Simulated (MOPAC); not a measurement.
# C7H14O2 (ethyl valerate): PM6-D3, part 2 of 2

MOPAC 23.2.5.

### 3 The doublet cation: a structure relaxation at PM6-D3

job.mop reads:

```
PM6-D3 CYCLES=300 UHF CHARGE=1 DISP DOUBLET GNORM=0.05 AUX(PRECISION=9) THREADS=1
C7H14O2

C -1.321044 1 -2.646098 1 -0.280853 1
C -0.247360 1 -1.596459 1 -0.549160 1
C -0.680486 1 -0.618356 1 -1.649996 1
C 0.333229 1 0.519279 1 -1.832820 1
C 0.293593 1 1.436532 1 -0.641067 1
O -0.448932 1 2.363096 1 -0.419307 1
O 1.284074 1 1.064077 1 0.241149 1
C 1.370411 1 1.771203 1 1.517472 1
C 0.250204 1 1.312374 1 2.428706 1
H -0.998682 1 -3.351567 1 0.493723 1
H -2.256554 1 -2.188614 1 0.062282 1
H -1.551200 1 -3.229260 1 -1.179835 1
H 0.702580 1 -2.088852 1 -0.835584 1
H -0.018206 1 -1.037714 1 0.383151 1
H -1.680243 1 -0.197759 1 -1.416830 1
H -0.798408 1 -1.158271 1 -2.609841 1
H 0.095833 1 1.106583 1 -2.744517 1
H 1.355376 1 0.108386 1 -1.975860 1
H 1.337729 1 2.857750 1 1.320229 1
H 2.372632 1 1.461502 1 1.864134 1
H -0.728277 1 1.629619 1 2.034814 1
H 0.225426 1 0.219110 1 2.517369 1
H 0.352790 1 1.731354 1 3.436020 1
```

Started as:

```console
$ mopac job.mop
```

job.out:

```text
MOPAC v23.2.5
PM6-D3 CALCULATION RESULTS

 *  PM6-D3     - CORRECT DISPERSION USING D3 METHOD
 *  DOUBLET    - SPIN STATE DEFINED AS A DOUBLET
 *  UHF        - UNRESTRICTED HARTREE-FOCK CALCULATION
 *
 *
 *
 *                 CHARGE ON SYSTEM = +1
 *
 *
 *
 *  THREADS=1  - MULTI-THREADING NOT USED
 *  CYCLES=    - DO A MAXIMUM OF 300 STEPS
 *  GNORM      - EXIT WHEN GRADIENT NORM DROPS BELOW 0.050
 *  AUX        - OUTPUT AUXILIARY INFORMATION
 *  DISP       - PRINT DISPERSION AND HYDROGEN BOND ENERGIES
PM6-D3 CYCLES=300 UHF CHARGE=1 DISP DOUBLET GNORM=0.05 AUX(PRECISION=9) THREADS=1
 C7H14O2

   ATOM   CHEMICAL          X               Y               Z
  NUMBER   SYMBOL      (ANGSTROMS)     (ANGSTROMS)     (ANGSTROMS)

     1       C         -1.32104400  *  -2.64609800  *  -0.28085300  *
     2       C         -0.24736000  *  -1.59645900  *  -0.54916000  *
     3       C         -0.68048600  *  -0.61835600  *  -1.64999600  *
     4       C          0.33322900  *   0.51927900  *  -1.83282000  *
     5       C          0.29359300  *   1.43653200  *  -0.64106700  *
     6       O         -0.44893200  *   2.36309600  *  -0.41930700  *
     7       O          1.28407400  *   1.06407700  *   0.24114900  *
     8       C          1.37041100  *   1.77120300  *   1.51747200  *
     9       C          0.25020400  *   1.31237400  *   2.42870600  *
    10       H         -0.99868200  *  -3.35156700  *   0.49372300  *
    11       H         -2.25655400  *  -2.18861400  *   0.06228200  *
    12       H         -1.55120000  *  -3.22926000  *  -1.17983500  *
    13       H          0.70258000  *  -2.08885200  *  -0.83558400  *
    14       H         -0.01820600  *  -1.03771400  *   0.38315100  *
    15       H         -1.68024300  *  -0.19775900  *  -1.41683000  *
    16       H         -0.79840800  *  -1.15827100  *  -2.60984100  *
    17       H          0.09583300  *   1.10658300  *  -2.74451700  *
    18       H          1.35537600  *   0.10838600  *  -1.97586000  *
    19       H          1.33772900  *   2.85775000  *   1.32022900  *
    20       H          2.37263200  *   1.46150200  *   1.86413400  *
    21       H         -0.72827700  *   1.62961900  *   2.03481400  *
    22       H          0.22542600  *   0.21911000  *   2.51736900  *
    23       H          0.35279000  *   1.73135400  *   3.43602000  *

          CARTESIAN COORDINATES

    NO.       ATOM           X           Y           Z

     1         C         -1.3210     -2.6461     -0.2809
     2         C         -0.2474     -1.5965     -0.5492
     3         C         -0.6805     -0.6184     -1.6500
     4         C          0.3332      0.5193     -1.8328
     5         C          0.2936      1.4365     -0.6411
     6         O         -0.4489      2.3631     -0.4193
     7         O          1.2841      1.0641      0.2411
     8         C          1.3704      1.7712      1.5175
     9         C          0.2502      1.3124      2.4287
    10         H         -0.9987     -3.3516      0.4937
    11         H         -2.2566     -2.1886      0.0623
    12         H         -1.5512     -3.2293     -1.1798
    13         H          0.7026     -2.0889     -0.8356
    14         H         -0.0182     -1.0377      0.3832
    15         H         -1.6802     -0.1978     -1.4168
    16         H         -0.7984     -1.1583     -2.6098
    17         H          0.0958      1.1066     -2.7445
    18         H          1.3554      0.1084     -1.9759
    19         H          1.3377      2.8578      1.3202
    20         H          2.3726      1.4615      1.8641
    21         H         -0.7283      1.6296      2.0348
    22         H          0.2254      0.2191      2.5174
    23         H          0.3528      1.7314      3.4360

           Empirical Formula: C7 H14 O2  =    23 atoms

      MOLECULAR POINT GROUP   :   C1

 DOUBLET STATE CALCULATION

          UHF CALCULATION, NO. OF ALPHA ELECTRONS =   27
                           NO. OF BETA  ELECTRONS =   26

          Geometry optimization using EF

          DIAGONAL MATRIX USED AS START HESSIAN

 CYCLE:     1 TIME:   0.023 TIME LEFT:  2.00D  GRAD.:   131.052 HEAT:  106.7630
 CYCLE:     2 TIME:   0.016 TIME LEFT:  2.00D  GRAD.:    61.398 HEAT:  103.0537
 CYCLE:     3 TIME:   0.008 TIME LEFT:  2.00D  GRAD.:    40.265 HEAT:  102.0206
 CYCLE:     4 TIME:   0.016 TIME LEFT:  2.00D  GRAD.:    36.601 HEAT:  101.6373
 CYCLE:     5 TIME:   0.008 TIME LEFT:  2.00D  GRAD.:    23.884 HEAT:  101.2523
 CYCLE:     6 TIME:   0.016 TIME LEFT:  2.00D  GRAD.:    16.002 HEAT:  101.0400
 CYCLE:     7 TIME:   0.008 TIME LEFT:  2.00D  GRAD.:    16.743 HEAT:  100.9165
 CYCLE:     8 TIME:   0.008 TIME LEFT:  2.00D  GRAD.:    12.502 HEAT:  100.7301
 CYCLE:     9 TIME:   0.016 TIME LEFT:  2.00D  GRAD.:    12.225 HEAT:  100.6621
 CYCLE:    10 TIME:   0.008 TIME LEFT:  2.00D  GRAD.:    11.892 HEAT:  100.5902
[... 235 lines of further cycles ...]
 CYCLE:   246 TIME:   0.008 TIME LEFT:  2.00D  GRAD.:     0.319 HEAT:  96.16552
 CYCLE:   247 TIME:   0.008 TIME LEFT:  2.00D  GRAD.:     0.638 HEAT:  96.16573
 CYCLE:   248 TIME:   0.008 TIME LEFT:  2.00D  GRAD.:     0.211 HEAT:  96.16534
 CYCLE:   249 TIME:   0.008 TIME LEFT:  2.00D  GRAD.:     0.176 HEAT:  96.16533
 CYCLE:   250 TIME:   0.008 TIME LEFT:  2.00D  GRAD.:     0.162 HEAT:  96.16533
 CYCLE:   251 TIME:   0.008 TIME LEFT:  2.00D  GRAD.:     0.443 HEAT:  96.16544
 CYCLE:   252 TIME:   0.000 TIME LEFT:  2.00D  GRAD.:     0.109 HEAT:  96.16527
 CYCLE:   253 TIME:   0.008 TIME LEFT:  2.00D  GRAD.:     0.150 HEAT:  96.16534
 CYCLE:   254 TIME:   0.008 TIME LEFT:  2.00D  GRAD.:     0.118 HEAT:  96.16529
 CYCLE:   255 TIME:   0.008 TIME LEFT:  2.00D  GRAD.:     0.099 HEAT:  96.16525

 HEAT OF FORMATION IS ESSENTIALLY STATIONARY

 -------------------------------------------------------------------------------
 PM6-D3 CYCLES=300 UHF CHARGE=1 DISP DOUBLET GNORM=0.05 AUX(PRECISION=9) THREADS=1
 C7H14O2

     GEOMETRY OPTIMISED USING EIGENVECTOR FOLLOWING (EF).
     SCF FIELD WAS ACHIEVED

                              PM6-D3 CALCULATION

          FINAL HEAT OF FORMATION =         96.16525 KCAL/MOL =     402.35541 KJ/MOL

          TOTAL ENERGY            =     -37412.67571 KCAL/MOL = ELECTRONIC ENERGY + CORE-CORE REPULSION
          ENERGY OF ATOMS         =      37514.73289 KCAL/MOL
                              SUM =        102.05717 KCAL/MOL
          DISPERSION ENERGY       =         -5.89002 KCAL/MOL
          H-BOND ENERGY           =         -0.00191 KCAL/MOL
                              SUM =         96.16525 KCAL/MOL = FINAL HEAT OF FORMATION

          TOTAL ENERGY            =      -1622.36717 EV
          ELECTRONIC ENERGY       =      -8183.99535 EV
          CORE-CORE REPULSION     =       6561.62818 EV
          COSMO AREA              =        180.50 SQUARE ANGSTROMS
          COSMO VOLUME            =        178.61 CUBIC ANGSTROMS

          GRADIENT NORM           =          0.09919          =       0.02068 PER ATOM
          IONIZATION POTENTIAL    =         14.859954 EV
          ALPHA SOMO LUMO (EV)    =        -14.860 -5.360
          BETA  SOMO LUMO (EV)    =        -14.860 -7.911
          NO. OF ALPHA ELECTRONS  =         27
          NO. OF BETA  ELECTRONS  =         26
          MOLECULAR WEIGHT        =        130.1864         POINT GROUP:  C1

          MOLECULAR DIMENSIONS (Angstroms)

            Atom       Atom       Distance
            H    23    H    12     7.91867
            H    17    H    10     4.91759
            H    19    H    11     3.19809

          SCF CALCULATIONS        =        277

          WALL-CLOCK TIME         =      1.953 SECONDS
          COMPUTATION TIME        =      1.934 SECONDS

   ATOM   CHEMICAL          X               Y               Z
  NUMBER   SYMBOL      (ANGSTROMS)     (ANGSTROMS)     (ANGSTROMS)

     1       C         -1.11653269  *  -2.91647085  *  -0.57333728  *
     2       C         -0.14526133  *  -1.76212523  *  -0.78822833  *
     3       C         -0.81540649  *  -0.61969513  *  -1.56127627  *
     4       C          0.09662335  *   0.60789795  *  -1.70992245  *
     5       C          0.28768901  *   1.26710183  *  -0.37776484  *
     6       O         -0.52232535  *   2.17907595  *   0.02768907  *
     7       O          1.28901298  *   0.83864816  *   0.36935830  *
     8       C          1.49634815  *   1.50641621  *   1.68252845  *
     9       C          0.23917935  *   2.16644283  *   2.14847177  *
    10       H         -0.63516283  *  -3.74565529  *  -0.03517458  *
    11       H         -1.99626922  *  -2.62257172  *   0.01143004  *
    12       H         -1.48042389  *  -3.33170025  *  -1.52318140  *
    13       H          0.74465300  *  -2.12659400  *  -1.34413452  *
    14       H          0.23680121  *  -1.40657121  *   0.18857757  *
    15       H         -1.78173446  *  -0.34103352  *  -1.09362747  *
    16       H         -1.08919552  *  -0.97540656  *  -2.58265540  *
    17       H         -0.34029751  *   1.33171882  *  -2.44087707  *
    18       H          1.09049299  *   0.30317143  *  -2.12813873  *
    19       H          2.35222880  *   2.19270101  *   1.51065860  *
    20       H          1.81562828  *   0.64027486  *   2.31131927  *
    21       H         -0.22466892  *   2.91493867  *   1.35688062  *
    22       H         -0.55442495  *   1.47858145  *   2.48124327  *
    23       H          0.39369577  *   2.93632960  *   2.93829623  *

                             CARTESIAN COORDINATES

   1    C       -1.116532693    -2.916470851    -0.573337278
   2    C       -0.145261333    -1.762125234    -0.788228333
   3    C       -0.815406489    -0.619695126    -1.561276275
   4    C        0.096623352     0.607897952    -1.709922451
   5    C        0.287689010     1.267101835    -0.377764844
   6    O       -0.522325350     2.179075954     0.027689067
   7    O        1.289012979     0.838648155     0.369358296
   8    C        1.496348146     1.506416213     1.682528455
   9    C        0.239179354     2.166442826     2.148471773
  10    H       -0.635162825    -3.745655293    -0.035174582
  11    H       -1.996269218    -2.622571715     0.011430040
  12    H       -1.480423891    -3.331700246    -1.523181402
  13    H        0.744652997    -2.126593998    -1.344134524
  14    H        0.236801213    -1.406571211     0.188577570
  15    H       -1.781734456    -0.341033521    -1.093627470
  16    H       -1.089195515    -0.975406564    -2.582655405
  17    H       -0.340297514     1.331718819    -2.440877070
  18    H        1.090492988     0.303171434    -2.128138729
  19    H        2.352228797     2.192701014     1.510658602
  20    H        1.815628282     0.640274864     2.311319270
  21    H       -0.224668916     2.914938665     1.356880619
  22    H       -0.554424950     1.478581445     2.481243269
  23    H        0.393695766     2.936329605     2.938296233

           Empirical Formula: C7 H14 O2  =    23 atoms

      MOLECULAR POINT GROUP   :   C1

          ALPHA EIGENVALUES
 -39.15708 -37.18072 -33.82049 -32.22714 -30.50250 -28.69954 -27.48374 -25.64278
 -24.16492 -23.43454 -22.75167 -22.30023 -20.86604 -20.13208 -20.06537 -19.30974
 -18.96650 -18.74226 -18.41642 -18.31769 -17.18305 -16.99374 -16.64006 -16.24112
 -15.89015 -15.25574 -14.85995  -5.36022  -4.40906  -3.40586  -2.11816  -1.75337
  -1.48736  -0.77382  -0.68697  -0.02602   0.25781   0.45858   0.46287   0.69915
   0.98667   1.08807   1.30807   1.64940   2.27494   2.45746   2.88408   3.08957
   3.12602   4.01036

           BETA EIGENVALUES
 -37.72805 -36.02042 -33.66185 -32.12628 -30.29806 -28.52777 -26.99003 -25.34286
 -24.06871 -22.87083 -22.28574 -21.74360 -20.38970 -19.70178 -19.38053 -18.96077
 -18.55282 -18.47378 -18.13766 -17.88449 -16.94615 -16.55254 -16.33423 -15.88195
 -15.25461 -14.86016  -7.91058  -5.23954  -4.41960  -2.87195  -1.96146  -1.57944
  -1.34397  -0.67092  -0.50137   0.00894   0.26293   0.47789   0.54308   0.70979
   1.04303   1.09820   1.30987   1.65279   2.27530   2.46035   2.88404   3.08956
   3.12600   4.01034

              NET ATOMIC CHARGES AND DIPOLE CONTRIBUTIONS

  ATOM NO.   TYPE          CHARGE      No. of ELECS.   s-Pop       p-Pop
    1          C          -0.465989        4.4660     1.08187     3.38412
    2          C          -0.225411        4.2254     1.08205     3.14336
    3          C          -0.250607        4.2506     1.09254     3.15807
    4          C          -0.335051        4.3351     1.11294     3.22211
    5          C           0.530555        3.4694     1.15106     2.31838
    6          O          -0.135473        6.1355     1.89495     4.24053
    7          O          -0.267240        6.2672     1.84115     4.42609
    8          C          -0.012552        4.0126     1.12549     2.88707
    9          C          -0.454686        4.4547     1.12030     3.33438
   10          H           0.167091        0.8329     0.83291
   11          H           0.155272        0.8447     0.84473
   12          H           0.164327        0.8357     0.83567
   13          H           0.146875        0.8531     0.85313
   14          H           0.122338        0.8777     0.87766
   15          H           0.157872        0.8421     0.84213
   16          H           0.181133        0.8189     0.81887
   17          H           0.211090        0.7889     0.78891
   18          H           0.220068        0.7799     0.77993
   19          H           0.181875        0.8181     0.81813
   20          H           0.205626        0.7944     0.79437
   21          H           0.253627        0.7464     0.74637
   22          H           0.211252        0.7887     0.78875
   23          H           0.238008        0.7620     0.76199
 DIPOLE           X         Y         Z       TOTAL
 POINT-CHG.     1.340     3.927     2.093     4.647
 HYBRID        -0.043     0.614     0.272     0.673
 SUM            1.297     4.541     2.365     5.282

          ATOMIC ORBITAL ELECTRON POPULATIONS

     Atom    s        px        py        pz
    1  C   1.08187   1.11406   1.08268   1.18738
    2  C   1.08205   1.06102   0.98857   1.09377
    3  C   1.09254   1.04072   0.95035   1.16699
    4  C   1.11294   1.19166   1.09418   0.93627
    5  C   1.15106   0.71731   0.72637   0.87470
    6  O   1.89495   1.44762   1.46313   1.32978
    7  O   1.84115   1.47880   1.58262   1.36467
    8  C   1.12549   1.01899   1.07958   0.78850
    9  C   1.12030   1.07431   1.14980   1.11027
   10  H   0.83291
   11  H   0.84473
   12  H   0.83567
   13  H   0.85313
   14  H   0.87766
   15  H   0.84213
   16  H   0.81887
   17  H   0.78891
   18  H   0.77993
   19  H   0.81813
   20  H   0.79437
   21  H   0.74637
   22  H   0.78875
   23  H   0.76199

                    (SZ)    =    0.500000
                    (S**2)  =    0.775902

          ATOMIC ORBITAL SPIN POPULATIONS

    Atom   Total    s     px     py     pz
         Atomic
    1  C -0.0001 -0.000 -0.000 -0.000 -0.000
    2  C  0.0002  0.000  0.000  0.000  0.000
    3  C -0.0037 -0.001 -0.001 -0.002  0.000
    4  C  0.0592  0.004  0.001  0.019  0.035
    5  C -0.1206 -0.017 -0.035 -0.040 -0.029
    6  O  0.7950  0.018  0.188  0.075  0.513
    7  O -0.0187 -0.002 -0.006 -0.019  0.008
    8  C -0.0069 -0.002 -0.004 -0.004  0.004
    9  C  0.2626  0.012  0.046  0.034  0.170
   10  H -0.0000 -0.000
   11  H  0.0000  0.000
   12  H  0.0000  0.000
   13  H -0.0000 -0.000
   14  H  0.0000  0.000
   15  H  0.0008  0.001
   16  H  0.0025  0.002
   17  H -0.0032 -0.003
   18  H  0.0011  0.001
   19  H -0.0008 -0.001
   20  H  0.0128  0.013
   21  H  0.0156  0.016
   22  H -0.0085 -0.009
   23  H  0.0128  0.013

 *                    *
 * JOB ENDED NORMALLY *
 *                    *

 TOTAL JOB TIME:             1.95 SECONDS

 == MOPAC DONE ==
```

Run time: 2.1 s. Hardware: 1 thread of Arm Neoverse V1, shared host.

Step by step:

```tsv
step	energy from the first frame kept (eV)	largest force (eV/Å)
0	0.0000	4.1938
11	-0.2705	0.1787
22	-0.2767	0.0664
33	-0.2838	0.0529
44	-0.3690	0.3866
55	-0.4248	0.0890
66	-0.4367	0.0400
77	-0.4489	0.0588
88	-0.4526	0.0338
99	-0.4540	0.0092
110	-0.4541	0.0054
121	-0.4546	0.0065
132	-0.4548	0.0149
143	-0.4548	0.0627
154	-0.4551	0.0042
165	-0.4554	0.0062
176	-0.4570	0.0804
187	-0.4586	0.0104
198	-0.4587	0.0180
209	-0.4591	0.0134
220	-0.4594	0.0091
231	-0.4595	0.0069
242	-0.4595	0.0062
253	-0.4596	0.0027
254	-0.4596	0.0022
```

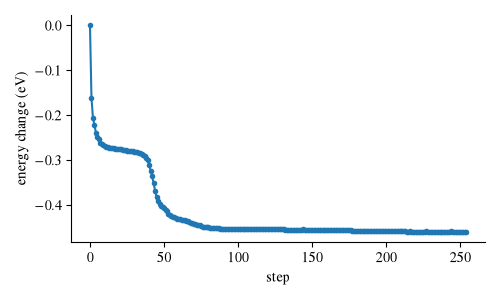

Energy along the run.

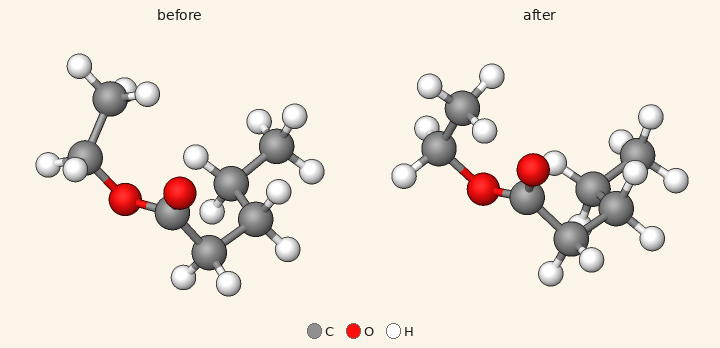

Before and after, at one scale.

After the run. Some bond lengths: C1–C2 1.524 Å, C2–C3 1.534 Å, C3–C4 1.537 Å, C4–C5 1.499 Å, C5–O6 1.285 Å, C5–O7 1.321 Å, O7–C8 1.488 Å, C8–C9 1.494 Å, C1–H10 1.099 Å, C1–H11 1.096 Å, C1–H12 1.099 Å, C2–H13 1.111 Å, C2–H14 1.107 Å, C3–H15 1.109 Å, C3–H16 1.116 Å, C4–H17 1.118 Å. Some angles: C1–C2–C3 110.9°, C2–C3–C4 112.6°, C3–C4–C5 109.9°, C4–C5–O6 120.8°, C4–C5–O7 117.2°, O6–C5–O7 122.0°, C5–O7–C8 117.3°, O7–C8–C9 110.9°, C1–C2–H13 109.4°, C1–C2–H14 109.8°.

### 4 Results

What follows sums up all 2 parts.

At PM6-D3:

| quantity | value |
| --- | --- |
| run 1, PM6-D3: total energy at the end | -59.97400 Eh |
| run 1, PM6-D3: dipole moment | 1.98 D |
| run 1, PM6-D3: HOMO energy | -10.74 eV |
| run 1, PM6-D3: LUMO energy | 0.87 eV |
| run 1, PM6-D3: HOMO–LUMO gap | 11.61 eV |
| run 1, PM6-D3: dispersion energy | -26.62 kJ/mol |
| run 1, PM6-D3: heat of formation | -125.9 kcal/mol |
| doublet cation: total energy at the end | -59.62089 Eh |
| doublet cation: HOMO energy (over α and β) | -14.86 eV |
| doublet cation: LUMO energy (over α and β) | -7.91 eV |
| doublet cation: dispersion energy | -24.64 kJ/mol |
| doublet cation: heat of formation | 96.2 kcal/mol |
| doublet cation: ⟨S²⟩ | 0.776 |
| adiabatic ionisation energy (to the doublet cation, no zero-point term) | 9.629 eV |

The adiabatic ionisation energy (to the doublet cation, no zero-point term) is 9.63 eV (222 kcal/mol). The optimisation (run 1, PM6-D3) took 286 steps and changed the energy by -0.373 eV. The measured heat of formation at 298 K is -120.9 kcal/mol (CRC Handbook of Chemistry and Physics); the method is off by -5.0 kcal/mol. The optimisation (doublet cation) took 254 steps and changed the energy by -0.460 eV.
